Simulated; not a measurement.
**SnS2 (Berndtite-2T): convergence and level of theory in optics**

How far do the settings move the optical read-outs of SnS2 (Berndtite-2T)? The cell comes from an older database entry, whose edges can differ from later determinations, mostly by under a per cent.

Main program and level: unnamed code; DFT, PBE, plane-wave PAW, default files, scalar-relativistic, independent-particle optical response without local fields.

The database entry behind the starting cell differs from later determinations by our own check (c about 0.5 % short), so it need not match the best structure at ambient conditions.

In doubt: masses and optical values from hybrid runs of this build are listed as unsure, which bears on optical spectra.

**1. The starting structure**

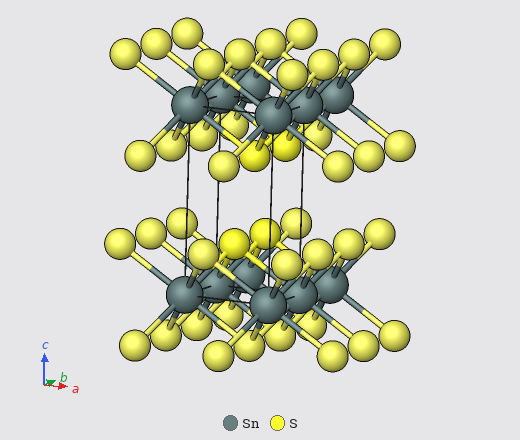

The cell as given, slightly off an axis (tin teal, sulfur yellow). 1×2×1 cells are drawn. Some periodic images of atoms are drawn too.

**2. Spectrum**

With the density converged, the vertical transitions are summed over the zone.

input.yaml reads:

```yaml
crystal:
  lattice:
    - [3.639, 0.0, 0.0]
    - [-1.8195, 3.1514664444, 0.0]
    - [0.0, 0.0, 5.868]
  atoms:
    - { symbol: Sn, position: [0.0, 0.0, 0.0] }
    - { symbol: S, position: [0.6666666667, 0.3333333333, 0.75] }
    - { symbol: S, position: [0.3333333333, 0.6666666667, 0.25] }
kpoints:
  mp_grid: { grid: [7, 7, 4] }
scf:
  occupations: { method: fixed }
hamiltonian:
  xc: pbe
  pseudopotentials: { kind: paw }
output:
  optics:
    e_range: [0, 20]
    de: 0.05
    sigma: 0.1
    nscf_kmesh: { grid: [9, 9, 5] }
    bands: { spectra_wanted_up_to: 20 }
```

Run with:

```
dft run input.yaml --threads 4 --pin off --max-ram 8192MiB --backend cpu --events-out ev --progress --plain --runs-dir out
```

Numbers of over 12 decimals in the logs are rounded to 6 here.

Log:

```text
[...]
Crystal: 3 atoms, lattice volume = 67.295 Å³
Basis set: ecut = 420 eV, 1315 PW (Γ)
Bands: 17, of which v1, the nominal top of the filled ones, is band 13 counted from 1 (12 counted from 0)
[...]
Space group: P-3m1 (ITA 164), of the structure as read, at distance tolerance 4.1e-5 Å
k-points: 28 of 196
[...]
preconditioner: auto → Resta (q_TF=auto, 2.328 Å⁻¹)  ε∞=3.0  [insulator: Δε(μ)=1.456 eV  Ē_g=16.139 eV  n_scr=22 (ndim 8)  ℏωp=23.1 eV  f_vac=0.022  ε∞_Penn≈3.0]
[...]
SCF 1 converged in 9 iterations: F = -7829.397729 eV  dr2 = 2.26e-12
[...]
SCF converged after 9 iterations
Free energy (F): -7829.397729 eV
[...]
Fermi energy:    6.652985 eV
[...]
(head of the table of spectra)
# eps_inf(xx yy zz) = 8.974159 8.974159 8.396527
# eps_inf_bands = all
# eps_inf_summed_bands(xx yy zz) = 8.927793 8.927793 8.349182
# eps_inf_completed(xx yy zz) = 8.974159 8.974159 8.396527
# k_sum = mesh_cells
# eps2_relative_error = 0.0007
# eps_inf_relative_error = 0.0037
# f_sum_n_eff(xx yy zz) = 19.328797 19.328797 19.251268 of n_electrons = 26.000000
# f_sum_n_eff_momentum_only(xx yy zz) = 18.717754 18.717754 18.684039
# n_bands = 47
# n_bands_set_by = photon_energy
# valid_up_to_ev = 29.110584
# evaluated_top_ev = 53.000000
# all_electron_strengths = true
# band_completion = completed
# lanczos_steps = 7
# wanted_up_to_ev = 20.000000
# change_inside_cells = 0.0008 (estimated)
```

Wall time 50 s (4 threads of Arm Neoverse V1, shared host); peak memory 0.97 GiB.

This step gave:

- electronic dielectric constant ε∞, mean over x, y and z (by symmetry where fewer were run): 8.782
- absorption onset, first axis (α over 10⁴ cm⁻¹, or the direct gap if that lies higher): 1.936 eV
- main peak of Im epsilon, first axis: 5.531 eV
- photocurrent from vertical transitions in a film 500 nm thick on a perfect mirror (two passes), AM1.5G, no front reflection, all carriers collected: 15.57 mA/cm²
- least direct gap on the mesh: 1.936 eV
- bands summed: 47
- spectra valid up to: 29.11 eV
- program's estimate of the k-sum error in Im epsilon: 0.07 %
- electrons in the f-sum: 19.33

The Im ε has structure finer than the step of the table below, so its rows give means over 1 eV, whole bins alone (the curve runs from 0 to 20 eV). Peaks (eV: height): E ∥ x or y 4.3: 16.0, 5.5: 16.7, 6.3: 11.1, 8.9: 6.45; E ∥ z 2.5: 7.03, 5.6: 15.9, 6.3: 17.1.

Im ε against photon energy; means over each step:

```csv
photon energy (eV),E ∥ x or y,E ∥ z
1,0,0
2,0.834,2.69
3,4.30,5.50
4,12.0,3.58
5,14.1,7.79
6,11.8,15.3
7,6.55,10.1
8,3.61,3.84
9,4.80,4.75
10,2.81,3.41
11,1.88,1.88
12,1.30,1.41
13,1.05,1.15
14,0.843,0.714
15,0.529,0.452
16,0.375,0.395
17,0.318,0.355
18,0.252,0.291
19,0.195,0.228
```

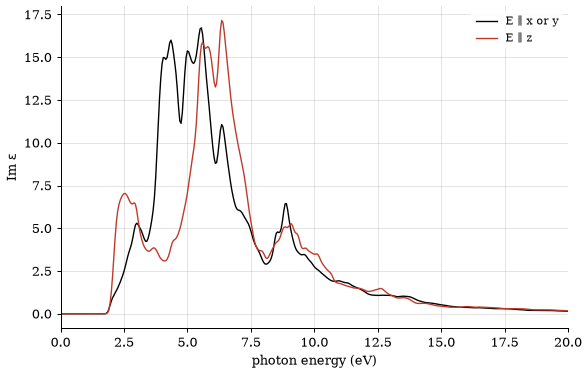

Im ε against photon energy.

**3. Base functional on a coarse mesh, 7×7×4**

To tell the functional's effect from that of the sum over k, the base functional is repeated as a sum at the points of a coarse mesh.

input.yaml, the sections that differ from step 2:

```yaml
kpoints:
  mp_grid: { grid: [5, 5, 3] }
scf:
  occupations: { method: fixed }
  n_extra_bands: 14
output:
  optics:
    e_range: [0, 12]
    de: 0.05
    sigma: 0.2
    nscf_kmesh: { grid: [7, 7, 4] }
    kdotp_interpolation: "off"
    bands: scf
# crystal, hamiltonian: as in step 2
```

Log:

```text
[...]
Crystal: 3 atoms, lattice volume = 67.295 Å³
Basis set: ecut = 420 eV, 1315 PW (Γ)
Bands: 27, of which v1, the nominal top of the filled ones, is band 13 counted from 1 (12 counted from 0)
[...]
k-points: 12 of 75
[...]
SCF 1 converged in 9 iterations: F = -7829.376952 eV  dr2 = 1.63e-12
[...]
SCF converged after 9 iterations
Free energy (F): -7829.376952 eV
[...]
Fermi energy:    6.659253 eV
[...]
(head of the table of spectra)
# eps_inf(xx yy zz) = 9.145127 9.145127 8.373220
# eps_inf_bands = summed_by_request
# eps_inf_summed_bands(xx yy zz) = 9.145127 9.145127 8.373220
# k_sum = mesh_points (output.optics.kdotp_interpolation: off)
# eps_inf_relative_error = 0.0380
# f_sum_n_eff(xx yy zz) = 15.071154 15.071154 14.887159 of n_electrons = 26.000000
# f_sum_n_eff_momentum_only(xx yy zz) = 16.729922 16.729922 16.488158
# n_bands = 27
# valid_up_to_ev = 12.555333
# evaluated_top_ev = 39.400000
# all_electron_strengths = true
```

It took 1.6 s on 4 threads; peak memory 0.37 GiB; 4.8 s of CPU time.

Numbers from this step:

| Item | Value |
| --- | --- |
| electronic dielectric constant ε∞, mean over x, y and z (by symmetry where fewer were run) | 8.888 |
| least direct gap on the mesh | 1.928 eV |
| bands summed | 27 |
| spectra valid up to | 12.56 eV |
| electrons in the f-sum | 15.07 |

The sum runs over mesh points 0.28 Å⁻¹ apart with no interpolation, so peaks are partly noise of the mesh and static values carry its error.

The runs together, line E ∥ x or y. Table of Im ε, E ∥ x or y by photon energy; read off at these points:

```csv
photon energy (eV),base run,"base functional on a coarse mesh, 7×7×4"
0.0,0,0
2.0,0.742,1.41
4.0,14.6,22.0
4.4,15.8,12.8
5.5,16.7,15.4
5.6,16.3,13.5
6.0,9.76,10.6
6.4,10.9,10.5
8.0,3.02,2.38
8.9,6.45,6.02
10.0,2.75,3.08
12.0,1.27,1.24
14.0,0.839,-
16.0,0.380,-
18.0,0.252,-
20.0,0.147,-
```

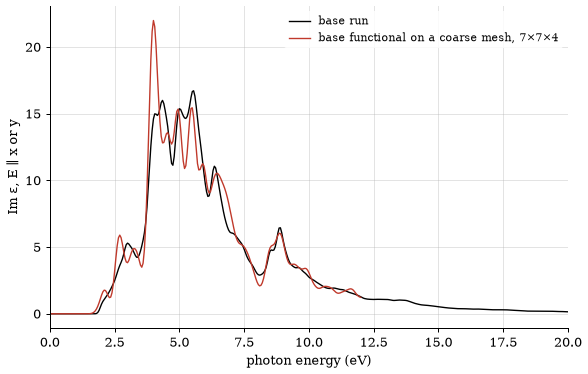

Im ε, E ∥ x or y against photon energy.

ε∞ goes from 8.78 to 8.89 and the least direct gap goes from 1.94 to 1.93 eV, in 3.3 % of the base run's time. The lines are 0.2 eV wide here and 0.1 eV there, which moves peaks by itself. This run lacks the estimate for the higher bands; the summed bands alone gave 8.73 in the other.

**4. Hybrid HSE06**

A hybrid functional mixes in exact exchange, which opens the gap towards quasiparticle values at a higher cost.

This step: DFT, HSE06, plane-wave PAW, default files, scalar-relativistic, independent-particle optical response without local fields.

input.yaml, as its differences from that of step 3:

```diff
@@ -15,3 +15,3 @@
 hamiltonian:
-  xc: pbe
+  xc: hse06
   pseudopotentials: { kind: paw }
@@ -23,3 +23,2 @@
     nscf_kmesh: { grid: [7, 7, 4] }
-    kdotp_interpolation: "off"
     bands: scf
```

Log:

```text
[...]
Crystal: 3 atoms, lattice volume = 67.295 Å³
Basis set: ecut = 420 eV, 1315 PW (Γ)
Bands: 27, of which v1, the nominal top of the filled ones, is band 13 counted from 1 (12 counted from 0)
[...]
k-points: 12 of 75
[...]
SCF 3 converged in 6 iterations: F = -7834.632862 eV  dr2 = 4.80e-12
[...]
SCF 4 converged in 3 iterations: F = -7834.632862 eV  dr2 = 3.26e-12
[...]
Free energy (F): -7834.632862 eV
[...]
Fermi energy:    6.011104 eV
[...]
(head of the table of spectra)
# eps_inf(xx yy zz) = 6.986952 6.986952 6.354640
# eps_inf_bands = summed_by_request
# eps_inf_summed_bands(xx yy zz) = 6.986952 6.986952 6.354640
# k_sum = mesh_points (a hybrid's exchange is known at the k-points alone)
# f_sum_n_eff(xx yy zz) = 16.944920 16.944920 16.724934 of n_electrons = 26.000000
# f_sum_n_eff_momentum_only(xx yy zz) = 14.609236 14.609236 14.442355
# n_bands = 27
# valid_up_to_ev = 11.102353
# evaluated_top_ev = 43.100000
# all_electron_strengths = true
```

Wall time 7.8 min (4 threads); peak memory 1.2 GiB.

Numbers from this step:

* electronic dielectric constant ε∞, mean over x, y and z (by symmetry where fewer were run): 6.776
* least direct gap on the mesh: 2.788 eV
* spectra valid up to: 11.10 eV
* electrons in the f-sum: 16.94

The sum runs over mesh points 0.28 Å⁻¹ apart with no interpolation, so peaks are partly noise of the mesh and static values carry its error.

The runs together, line E ∥ x or y. The Im ε, E ∥ x or y by photon energy; read off at these points:

```csv
photon energy (eV),yardstick,hybrid HSE06
1.00,0,0
1.50,0.00365,0
2.00,1.41,0
2.50,3.15,0.0258
2.70,5.90,0.274
3.00,3.83,1.04
3.50,3.65,2.66
4.00,22.0,2.47
4.50,13.5,2.78
5.00,14.9,17.1
5.50,15.4,12.8
6.00,10.6,13.0
6.50,10.5,11.7
6.65,9.90,13.5
7.00,7.38,10.5
7.50,5.02,9.73
8.00,2.38,8.29
8.50,4.94,5.02
8.85,6.03,4.49
9.00,5.44,3.90
9.50,3.66,2.56
10.00,3.08,5.57
10.50,1.97,3.26
11.00,1.68,3.03
11.50,1.80,-
12.00,1.24,-
```

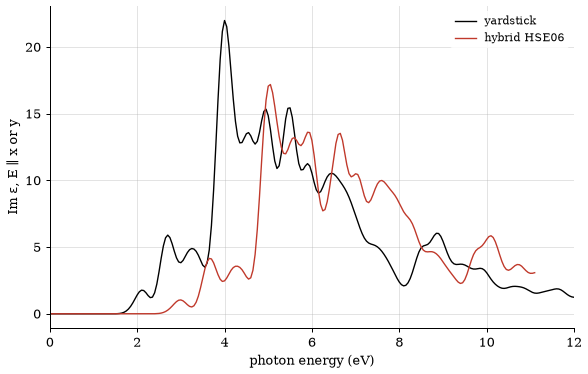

Im ε, E ∥ x or y against photon energy.

Against “base functional on a coarse mesh, 7×7×4”: ε∞ goes from 8.89 to 6.78 and the least direct gap goes from 1.93 to 2.79 eV, at 287 times that run's time.

**5. Functional LDA**

Another local or semilocal functional on the same cell shows how much of the result is the choice of functional.

This step: DFT, LDA, plane-wave PAW, default files, scalar-relativistic, independent-particle optical response without local fields.

input.yaml reads:

```yaml
crystal:
  lattice:
    - [3.639, 0.0, 0.0]
    - [-1.8195, 3.1514664444, 0.0]
    - [0.0, 0.0, 5.868]
  atoms:
    - { symbol: Sn, position: [0.0, 0.0, 0.0] }
    - { symbol: S, position: [0.6666666667, 0.3333333333, 0.75] }
    - { symbol: S, position: [0.3333333333, 0.6666666667, 0.25] }
kpoints:
  mp_grid: { grid: [7, 7, 4] }
scf:
  occupations: { method: fixed }
hamiltonian:
  xc: lda
  pseudopotentials: { kind: paw }
output:
  optics:
    e_range: [0, 20]
    de: 0.05
    sigma: 0.1
    nscf_kmesh: { grid: [9, 9, 5] }
    bands: { spectra_wanted_up_to: 20 }
```

Log:

```text
[...]
Crystal: 3 atoms, lattice volume = 67.295 Å³
Basis set: ecut = 420 eV, 1315 PW (Γ)
Bands: 17, of which v1, the nominal top of the filled ones, is band 13 counted from 1 (12 counted from 0)
[...]
k-points: 28 of 196
[...]
SCF 1 converged in 10 iterations: F = -7619.793055 eV  dr2 = 2.69e-13
[...]
SCF converged after 10 iterations
Free energy (F): -7619.793055 eV
[...]
Fermi energy:    6.434083 eV
[...]
(head of the table of spectra)
# eps_inf(xx yy zz) = 9.702399 9.702399 9.170582
# eps_inf_bands = all
# eps_inf_summed_bands(xx yy zz) = 9.655667 9.655667 9.122789
# eps_inf_completed(xx yy zz) = 9.702399 9.702399 9.170582
# k_sum = mesh_cells
# eps2_relative_error = 0.0007
# eps_inf_relative_error = 0.0037
# f_sum_n_eff(xx yy zz) = 19.331211 19.331211 19.244647 of n_electrons = 26.000000
# f_sum_n_eff_momentum_only(xx yy zz) = 18.800914 18.800914 18.768063
# n_bands = 47
# n_bands_set_by = photon_energy
# valid_up_to_ev = 28.856444
# evaluated_top_ev = 52.600000
# all_electron_strengths = true
# band_completion = completed
# lanczos_steps = 7
# wanted_up_to_ev = 20.000000
# change_inside_cells = 0.0008 (estimated)
```

The job ended after 50 s (4 threads; peak memory 0.96 GiB).

Numbers from this step:

* electronic dielectric constant ε∞, mean over x, y and z (by symmetry where fewer were run): 9.525
* absorption onset, first axis (α over 10⁴ cm⁻¹, or the direct gap if that lies higher): 1.735 eV
* main peak of Im epsilon, first axis: 5.335 eV
* photocurrent from vertical transitions in a film 500 nm thick on a perfect mirror (two passes), AM1.5G, no front reflection, all carriers collected: 21.01 mA/cm²
* least direct gap on the mesh: 1.721 eV
* bands summed: 47
* spectra valid up to: 28.86 eV
* electrons in the f-sum: 19.33

The Im ε, E ∥ x or y has structure finer than the step of the table below, so its rows give means over 1 eV, whole bins alone (the curve runs from 0 to 20 eV). Peaks (eV: height): base run 4.3: 16.0, 5.5: 16.7, 6.3: 11.1, 8.9: 6.45; functional LDA 4.2: 16.6, 5.3: 17.0, 6.2: 11.1, 8.8: 6.27.

The runs together, line E ∥ x or y. The Im ε, E ∥ x or y by photon energy; means over each step:

```csv
photon energy (eV),base run,functional LDA
1,0,0
2,0.834,1.62
3,4.30,5.21
4,12.0,14.1
5,14.1,15.5
6,11.8,10.7
7,6.55,5.84
8,3.61,3.58
9,4.80,4.55
10,2.81,2.71
11,1.88,1.83
12,1.30,1.22
13,1.05,1.03
14,0.843,0.789
15,0.529,0.498
16,0.375,0.365
17,0.318,0.304
18,0.252,0.239
19,0.195,0.187
```

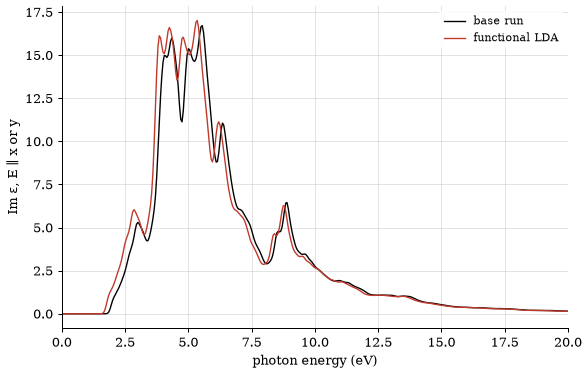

Im ε, E ∥ x or y, plotted against photon energy.

ε∞ goes from 8.78 to 9.53, the least direct gap goes from 1.94 to 1.72 eV, the onset goes from 1.94 to 1.74 eV and the main peak goes from 5.53 to 5.34 eV, at about the same cost.

**6. Spin-orbit coupling**

Spin-orbit coupling splits p, d and f bands, most on heavy atoms, and doubles the states to solve for.

This step: DFT, PBE, plane-wave PAW, default files, with spin-orbit coupling, independent-particle optical response without local fields.

input.yaml, as its differences from that of step 5:

```diff
@@ -14,4 +14,7 @@
 hamiltonian:
-  xc: lda
-  pseudopotentials: { kind: paw }
+  xc: pbe
+  pseudopotentials: { kind: paw_fr }
+magnetization:
+  noncollinear: true
+  spin_orbit: true
 output:
```

Log:

```text
[...]
Crystal: 3 atoms, lattice volume = 67.295 Å³
Basis set: ecut = 420 eV, 1315 PW (Γ)
Bands: 34, of which v1, the nominal top of the filled ones, is band 26 counted from 1 (25 counted from 0)
[...]
k-points: 28 of 196
[...]
SCF 1 converged in 11 iterations: F = -7831.545904 eV  dr2 = 6.34e-12
[...]
SCF converged after 11 iterations
Magnetization: |M| = 0.0000 μB,  M = (+0.0000, +0.0000, +0.0000) μB
[...]
Free energy (F): -7831.545904 eV
[...]
Fermi energy:    6.658183 eV
[...]
(head of the table of spectra)
# eps_inf(xx yy zz) = 8.986292 8.986292 8.400669
# eps_inf_bands = all
# eps_inf_summed_bands(xx yy zz) = 8.936963 8.936963 8.350105
# eps_inf_completed(xx yy zz) = 8.986292 8.986292 8.400669
# k_sum = mesh_cells
# eps2_relative_error = 0.0006
# eps_inf_relative_error = 0.0037
# f_sum_n_eff(xx yy zz) = 19.012633 19.012633 18.877184 of n_electrons = 26.000000
# f_sum_n_eff_momentum_only(xx yy zz) = 18.633696 18.633696 18.600644
# n_bands = 92
# n_bands_set_by = photon_energy
# valid_up_to_ev = 28.656608
# evaluated_top_ev = 52.550000
# all_electron_strengths = true
# band_completion = completed
# lanczos_steps = 8
# wanted_up_to_ev = 20.000000
# change_inside_cells = 0.0010 (estimated)
```

It took 8.6 min on 4 threads; peak memory 2.1 GiB; 34 min of CPU time.

This step gave:

| Item | Value |
| --- | --- |
| electronic dielectric constant ε∞, mean over x, y and z (by symmetry where fewer were run) | 8.791 |
| absorption onset, first axis (α over 10⁴ cm⁻¹, or the direct gap if that lies higher) | 1.939 eV |
| main peak of Im epsilon, first axis | 5.441 eV |
| photocurrent from vertical transitions in a film 500 nm thick on a perfect mirror (two passes), AM1.5G, no front reflection, all carriers collected | 15.52 mA/cm² |
| least direct gap on the mesh | 1.939 eV |
| bands summed | 92 |
| spectra valid up to | 28.66 eV |
| program's estimate of the k-sum error in Im epsilon | 0.06 % |
| electrons in the f-sum | 19.01 |

The Im ε, E ∥ x or y has structure finer than the step of the table below, so its rows give means over 1 eV, whole bins alone (the curve runs from 0 to 20 eV). Peaks (eV: height): base run 4.3: 16.0, 5.5: 16.7, 6.3: 11.1, 8.9: 6.45; spin-orbit coupling 4.3: 16.0, 5.5: 16.4, 6.3: 11.1, 8.8: 6.37.

The runs together, line E ∥ x or y. The Im ε, E ∥ x or y by photon energy; means over each step:

```csv
photon energy (eV),base run,spin-orbit coupling
1,0,0
2,0.834,0.838
3,4.30,4.33
4,12.0,12.1
5,14.1,14.5
6,11.8,11.5
7,6.55,6.47
8,3.61,3.65
9,4.80,4.78
10,2.81,2.82
11,1.88,1.89
12,1.30,1.30
13,1.05,1.06
14,0.843,0.846
15,0.529,0.530
16,0.375,0.376
17,0.318,0.319
18,0.252,0.252
19,0.195,0.195
```

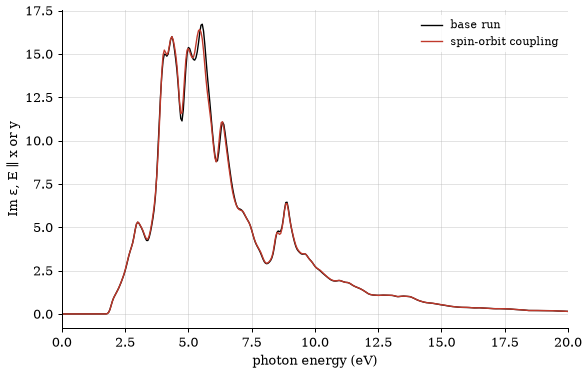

Im ε, E ∥ x or y against photon energy.

ε∞ hardly moves (8.782 to 8.791), the least direct gap stays at 1.94 eV, the onset stays at 1.94 eV and the main peak goes from 5.53 to 5.44 eV, at 10 times the base run's time.

**7. Runs side by side**

Times are for 4 threads of Arm Neoverse V1, shared host. The series side by side:

```csv
no.,run,"electronic dielectric constant ε∞, mean over x, y and z (by symmetry where fewer were run)",least direct gap on the mesh (eV),time,memory (GiB)
1,spectrum,8.782,1.936,50 s,0.97
2,"base functional on a coarse mesh, 7×7×4 (k not converged)",8.888,1.928,1.6 s,0.37
3,hybrid HSE06 (k not converged),6.776,2.788,7.8 min,1.2
4,functional LDA,9.525,1.721,50 s,0.96
5,spin-orbit coupling,8.791,1.939,8.6 min,2.1
```

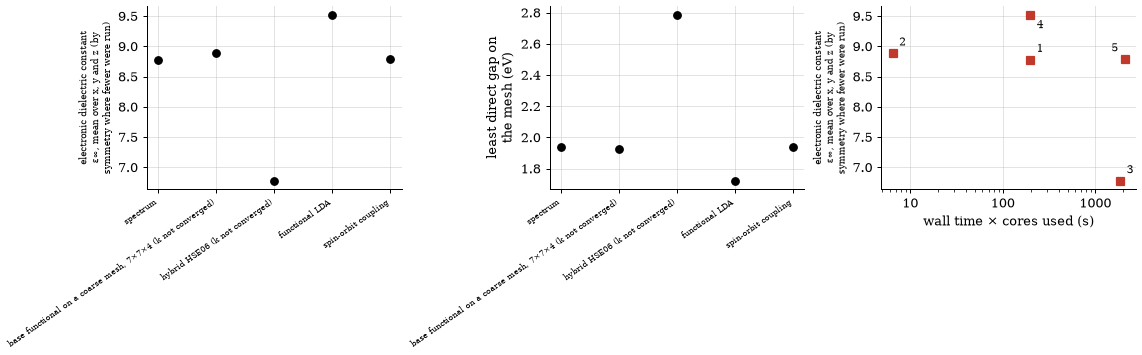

The series as plots; the last panel sets the first result against cost, with the runs numbered as in the table.

**8. What came out**

```yaml
electronic_dielectric_constant_eps_infinity_mean_over_x_y_and_z_by_symmetry_where_fewer_were_run_independent_particles: 8.78
absorption_onset_first_axis_alpha_over_1e4_cm_minus1_or_the_direct_gap_if_that_lies_higher: 1.94 eV
main_peak_of_im_epsilon_first_axis: 5.53 eV
photocurrent_from_vertical_transitions_in_a_film_500_nm_thick_on_a_perfect_mirror_two_passes_am1p5g_no_front_reflection_all_carriers_collected: 15.6 mA/cm²
```

In words: ε∞ moves most in “hybrid HSE06, against base functional on a coarse mesh, 7×7×4” (-24 %) and “functional LDA” (+8 %). It changes by under 1 % in “spin-orbit coupling”. Absorption passes 10⁴ cm⁻¹ from the direct gap on, 1.94 eV, inside the visible range. Across the runs of step 7 the electronic dielectric constant ε∞, mean over x, y and z (by symmetry where fewer were run) runs from 6.78 (hybrid HSE06 (k not converged)) to 9.53 (functional LDA), while the wall time spans a factor of 319. Excitons and phonon-assisted transitions are missing, and so are local fields; PBE gaps are as a rule too small, which pulls the onset down and ε∞ up. In the base run ε includes the program's bounded estimate of what the bands above those summed add. Spin-orbit coupling is left out of the base run although heavy atoms are present.

[Logs are printed without paths, hosts, clocks, repeated set-up lines and the standing remarks that a program may print on its own settings, such as how far it seeks lower states.]

[Hosts, paths, dates, database ids (printed as entryN), source tags and the programs' standing remarks are cut or masked in the printed files.]
